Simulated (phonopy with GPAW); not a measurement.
# Vibrational modes of MoS₂

MoS₂ in the trigonal space group P3̄m1. Drawn are two of the zone-centre modes. The arrows give direction and relative size of each atom's displacement. Modes computed with LDA in GPAW and phonopy by finite displacements in a 1 × 1 × 1 supercell (15 × 15 × 8 k-points for the unit cell).

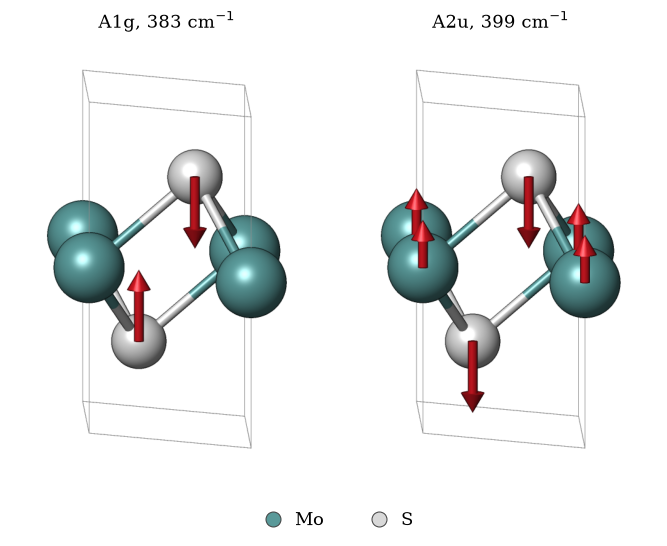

- The A1g mode at 383 cm⁻¹: only S atoms move.
- The A2u mode at 399 cm⁻¹: S has 60 % of the kinetic energy.

Run time: 9 min on 4 MPI ranks of Arm Neoverse V1, shared host (GPAW, forces on displaced supercells, LDA, MoS2, 3 atoms, k-mesh 15×15×8, supercell 1×1×1).
